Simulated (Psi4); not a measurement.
# LiCl (SMILES [Li][Cl]), step by step

We compute a geometry optimisation (r2SCAN-3c/def2-mTZVPP), then vibrational wavenumbers, then a single-point energy (CCSD(T)/def2-TZVP) of LiCl. 

The results are computed with Psi4 1.11.

**What was measured.**

From Huber and Herzberg, Constants of Diatomic Molecules, for the gas: bond length 2.02067 Å.

How close the calculation comes is told below.

## 1. The structure to begin with

LiCl: 2 atoms, total charge 0, spin state singlet. SMILES: `[Li][Cl]`. Geometry: relaxed at PBE0-D4/def2-TZVP. The run starts from this shape.

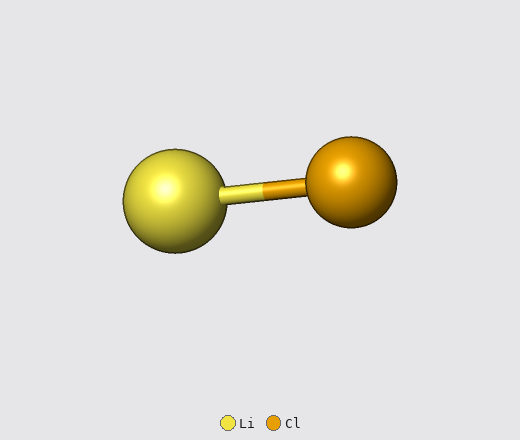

The structure, seen from a chosen angle (lithium yellow, chlorine amber).

## 2. A structure relaxation at r2SCAN-3c/def2-mTZVPP (density fitting) (run 1)

Contents of job.in:

```
memory 1600 mb

molecule geom {
  0 1
  Li
  Cl 1 2.013796
  units angstrom
  symmetry c1
}

set geom_maxiter 60

e, wfn = optimize('r2scan-3c', return_wfn=True)
```

Run with:

```bash
$ psi4 -i job.in -o job.out -n 1
```

job.out:

```text
[...]
  Running in c1 symmetry.
[...]
  Nuclear repulsion =   13.401574809052159
[...]
  Multiplicity = 1
[...]
  Nalpha       = 10
  Nbeta        = 10
[...]
    Number of basis functions: 38
[...]
   @DF-RKS iter   1:  -467.69031863818884   -1.93318e-01   1.03179e-02 DIIS/ADIIS
[...]
   @DF-RKS iter   6:  -467.77032048445056   -3.24007e-12   4.68779e-09 DIIS
[...]
    Orbital Energies [Eh]
    ---------------------
    Doubly Occupied:
       1A   -101.108605     2A     -9.265068     3A     -7.004983
       4A     -7.003837     5A     -7.003837     6A     -1.960647
       7A     -0.668515     8A     -0.243735     9A     -0.219867
      10A     -0.219867
[...]
  @DF-RKS Final Energy:  -467.77032048445056
   => Energetics <=
    Nuclear Repulsion Energy =             13.2609707605621576
    One-Electron Energy =                -673.5175367981195222
    Two-Electron Energy =                 222.6461715751052282
    DFT Exchange-Correlation Energy =     -30.1602167120072941
    Empirical Dispersion Energy =           0.0002906900088872
    VV10 Nonlocal Energy =                  0.0000000000000000
    Total Energy =                       -467.7703204844505649
[...]
 Multipole Moments:
 ------------------------------------------------------------------------------------
     Multipole            Electronic (a.u.)      Nuclear  (a.u.)        Total (a.u.)
 ------------------------------------------------------------------------------------
 L = 1.  Multiply by 2.5417464519 to convert [e a0] to [Debye]
 Dipole X            :         -0.0000000            0.0000000           -0.0000000
 Dipole Y            :          0.0000000            0.0000000            0.0000000
 Dipole Z            :         -4.1070919            1.3159002           -2.7911917
 Magnitude           :                                                    2.7911917
[...]
  -Total Gradient:
     Atom            X                  Y                   Z
    ------   -----------------  -----------------  -----------------
       1        0.000000000000     0.000000000000    -0.000089060050
       2       -0.000000000000    -0.000000000000    -0.000192090728
[...]
    Final optimized geometry and variables:
    Molecular point group: c1
    Full point group: C_inf_v
    Geometry (in Angstrom), charge = 0, multiplicity = 1:
    LI
    CL            1    2.035148
    Psi4 run time: 0:00:08.76
[...]
```

Standard output:

```text
Optimizer: Optimization complete!
```

Wall time 10 s (1 thread of AMD EPYC 7R32 (Zen 2), shared host); peak memory 0.32 GiB.

Step by step:

```tsv
step	energy from the first frame kept (eV)	largest force (eV/Å)
0	0.0000	0.1978
1	-0.0016	0.0757
2	-0.0018	0.0099
```

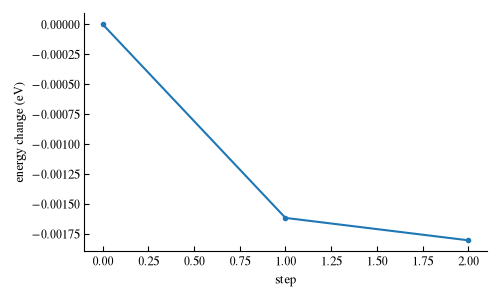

Energy along the run.

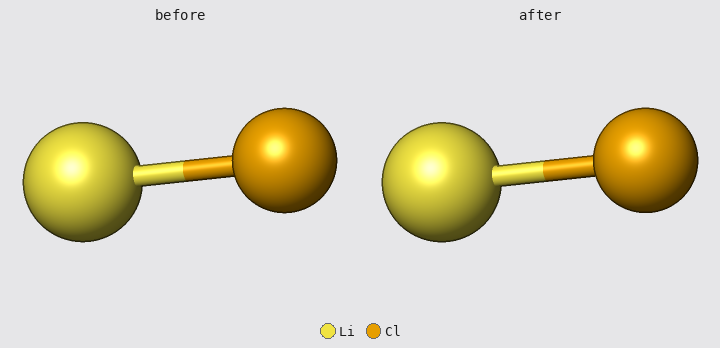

Before and after, at one scale.

After the run. Bond lengths: Li1–Cl2 2.035 Å.

## 3. Vibrational wavenumbers at r2SCAN-3c/def2-mTZVPP (density fitting) (run 2)

Contents of input.inp:

```
memory 1600 mb

molecule geom {
  0 1
  Li     1.64821346    -0.58867992     0.82847294
  Cl    -1.62534777     0.58051442    -0.81697963
  units au
}

set globals {
  t                          298.15
  rotational_symmetry_number 1
}

e, wfn = frequency('r2scan-3c', return_wfn=True)
print_variables()
```

Run with:

```bash
$ psi4 -i input.inp -o input.out -n 1
```

input.out:

```text
[...]
  Running in c2v symmetry.
[...]
  Nuclear repulsion =   13.260971203212165
[...]
  Multiplicity = 1
[...]
  Nalpha       = 10
  Nbeta        = 10
[...]
    Number of basis functions: 38
[...]
   @DF-RKS iter   1:  -467.69023950734447   -1.96525e-01   1.69787e-02 ADIIS/DIIS
[...]
  Running in cs symmetry.
[...]
   @DF-RKS iter   9:  -467.77032048437110   -1.13687e-13   9.41760e-10 DIIS
[...]
    Orbital Energies [Eh]
    ---------------------
    Doubly Occupied:
       1Ap  -101.108605     2Ap    -9.265068     3Ap    -7.004983
       4Ap    -7.003837     1App   -7.003837     5Ap    -1.960647
       6Ap    -0.668515     7Ap    -0.243735     2App   -0.219867
       8Ap    -0.219867
[...]
  @DF-RKS Final Energy:  -467.77032048437110
   => Energetics <=
    Nuclear Repulsion Energy =             13.2609692853514858
    One-Electron Energy =                -673.5175346668788734
    Two-Electron Energy =                 222.6461709408015395
    DFT Exchange-Correlation Energy =     -30.1602167333545381
    Empirical Dispersion Energy =           0.0002906897092738
    VV10 Nonlocal Energy =                  0.0000000000000000
    Total Energy =                       -467.7703204843710978
[...]
 Multipole Moments:
 ------------------------------------------------------------------------------------
     Multipole            Electronic (a.u.)      Nuclear  (a.u.)        Total (a.u.)
 ------------------------------------------------------------------------------------
 L = 1.  Multiply by 2.5417464519 to convert [e a0] to [Debye]
 Dipole X            :          0.0000000            0.0000000            0.0000000
 Dipole Y            :         -0.0022089            0.0007077           -0.0015012
 Dipole Z            :          4.1070918           -1.3159001            2.7911916
 Magnitude           :                                                    2.7911920
[...]
  -Total Gradient:
     Atom            X                  Y                   Z
    ------   -----------------  -----------------  -----------------
       1        0.000000000000    -0.000000047917     0.000089094994
       2        0.000000000000    -0.000000103292     0.000192056875
[...]
  ==> Harmonic Vibrational Analysis <==
[...]
  Freq [cm^-1]                 636.5081
[...]
  IR activ [km/mol]            130.0224
[...]
  Total E_0, Enthalpy at 0 [K]                                                         -467.76887041 [Eh]
[...]
  Total H, Enthalpy at  298.15 [K]                                                     -467.76542482 [Eh]
[...]
  Total G, Gibbs energy at  298.15 [K]                                                 -467.78957451 [Eh]
[...]
```

It took 16 s on 1 thread of AMD EPYC 7R32 (Zen 2), shared host; peak memory 0.31 GiB.

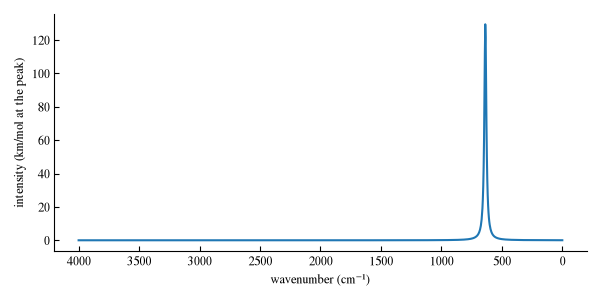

Harmonic infrared spectrum, unscaled, lines broadened by 10 cm⁻¹.

## 4. A single-point energy at CCSD(T)/def2-TZVP (run 3)

Contents of clli.dat:

```
memory 1600 mb

molecule {
  0 1
  Li
  Cl 1 2.035148
  symmetry c1
}

set basis def2-TZVP
set reference rhf
set scf_type pk
set num_frozen_docc 5

energy('ccsd(t)')
```

Run with:

```bash
$ psi4 clli.dat clli.out -n 1
```

clli.out:

```text
[...]
  Running in c1 symmetry.
[...]
  Nuclear repulsion =   13.260970575196497
[...]
  Multiplicity = 1
[...]
  Nalpha       = 10
  Nbeta        = 10
[...]
    Number of basis functions: 51
[...]
   @RHF iter   1:  -466.99867504335748   -4.33163e-01   5.67969e-03 ADIIS/DIIS
[...]
   @RHF iter  10:  -467.04022797482713   -1.02318e-12   2.56839e-09 DIIS
[...]
    Orbital Energies [Eh]
    ---------------------
    Doubly Occupied:
       1A   -104.723070     2A    -10.451890     3A     -7.918352
       4A     -7.918097     5A     -7.918097     6A     -2.484666
       7A     -0.969651     8A     -0.404934     9A     -0.376568
      10A     -0.376568
[...]
  @RHF Final Energy:  -467.04022797482713
   => Energetics <=
    Nuclear Repulsion Energy =             13.2609705751964970
    One-Electron Energy =                -673.5186100505895865
    Two-Electron Energy =                 193.2174115005658734
    Total Energy =                       -467.0402279748271894
[...]
 Multipole Moments:
 ------------------------------------------------------------------------------------
     Multipole            Electronic (a.u.)      Nuclear  (a.u.)        Total (a.u.)
 ------------------------------------------------------------------------------------
 L = 1.  Multiply by 2.5417464519 to convert [e a0] to [Debye]
 Dipole X            :         -0.0000000            0.0000000           -0.0000000
 Dipole Y            :          0.0000000            0.0000000            0.0000000
 Dipole Z            :         -4.2424935            1.3159002           -2.9265933
 Magnitude           :                                                    2.9265933
[...]
      * MP2 total energy                      = -467.267931084206850
[...]
      * CCSD total energy                     = -467.289472412201519
[...]
      * CCSD(T) total energy                  = -467.297340308200376
[...]
```

Wall time 5.7 s (1 thread of AMD EPYC 7R32 (Zen 2), shared host); peak memory 0.23 GiB.

## 5. Summary of results

| quantity | value |
| --- | --- |
| run 1, r2SCAN-3c/def2-mTZVPP: total energy at the end | -467.77032 Eh |
| run 1, r2SCAN-3c/def2-mTZVPP: dipole moment | 7.09 D |
| run 1, r2SCAN-3c/def2-mTZVPP: HOMO energy | -5.98 eV |
| run 1, r2SCAN-3c/def2-mTZVPP: LUMO energy | -1.06 eV |
| run 1, r2SCAN-3c/def2-mTZVPP: HOMO–LUMO gap | 4.92 eV |
| run 1, r2SCAN-3c/def2-mTZVPP: bond length | 2.035 Å |
| run 2, r2SCAN-3c/def2-mTZVPP: harmonic wavenumber | 637 cm⁻¹ |
| run 2, r2SCAN-3c/def2-mTZVPP: zero-point energy | 3.8 kJ/mol |
| run 2, r2SCAN-3c/def2-mTZVPP: ideal-gas entropy at 298.15 K (symmetry number 1 as used) | 50.8 cal/(mol K) |
| run 3, CCSD(T)/def2-TZVP: total energy | -467.29734 Eh |
| run 3, CCSD(T)/def2-TZVP: HOMO energy (Hartree–Fock orbitals) | -10.25 eV |
| run 3, CCSD(T)/def2-TZVP: LUMO energy (Hartree–Fock orbitals) | -0.18 eV |
| run 3, CCSD(T)/def2-TZVP: HOMO–LUMO gap (Hartree–Fock orbitals) | 10.07 eV |
| run 3, CCSD(T)/def2-TZVP: correlation energy (5 core orbitals frozen) | -257.1 mEh |
| run 3, CCSD(T)/def2-TZVP: (T) correction | -7.87 mEh |
| run 3, CCSD(T)/def2-TZVP: T1 diagnostic | 0.005 |

What this shows: The optimisation (run 1, r2SCAN-3c/def2-mTZVPP) took 3 steps and changed the energy by -0.002 eV. At r2SCAN-3c/def2-mTZVPP: Experiment gives 2.021 Å for the bond length (Huber and Herzberg, Constants of Diatomic Molecules), so the computed value is 0.014 Å (0.7 %) too high. The one mode (run 2, r2SCAN-3c/def2-mTZVPP) is real, so the shape is a minimum at this level. The triples (run 3, CCSD(T)/def2-TZVP) make up 3.1 % of the correlation energy.
